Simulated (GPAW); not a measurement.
# X-ray absorption near the P K edge of GaP, by direction of the field

GaP (space group R3̄m, No. 166), a = 3.886 Å and c = 19.292 Å. Nearest to the absorbing atom are one P at 2.21 Å and three Ga at 2.40 Å. GPAW gave the spectrum, with LDA and dipole transitions into the empty bands. One of the 12 atoms of the repeated cell carries a full core hole. The lines are broadened by a Gaussian of 0.9 eV full width that widens to 3.5 eV at 25 eV.

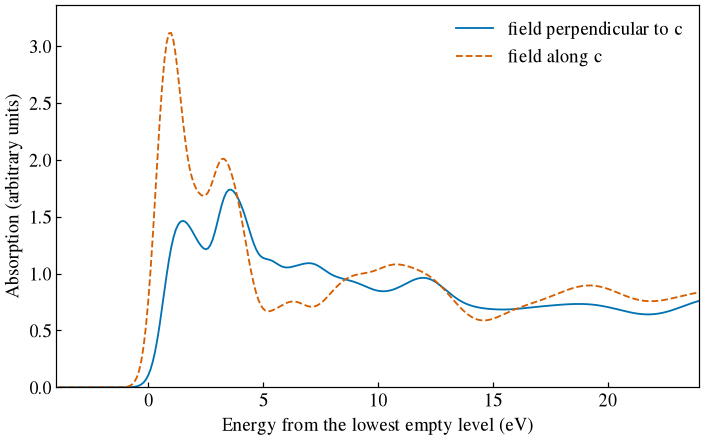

The highest maximum belongs to the field along c, at 1.0 eV; the curve for the field perpendicular to c peaks at 3.6 eV with 56 % of that height. Over the first 5 eV the field along c meets 1.5 times the absorption of the field perpendicular to c. The 1s level is round, so the dependence on direction comes from the empty p states alone. The curves are means over the equivalent atoms of the cell. The cell is small for a core hole: its images are 6.7 Å away. This is not the usual form of GaP, which has the space group F4̄3m.

Unless a measurement is named, the values are calculated.

Wall times of the underlying runs (GPAW, LDA, GaP, cutoff 430 eV), all on 4 MPI ranks of Intel Xeon 6975P-C (Granite Rapids), shared host:

| run | atoms | k-mesh | spectrum's k-mesh | empty bands | core hole | wall time |
| --- | --- | --- | --- | --- | --- | --- |
| SCF | 4 | 8×8×8 | – | – | – | 27 s |
| core-level spectrum | 12 | 3×3×3 | 5×5×4 | 153 | FCH | 2.1 min |
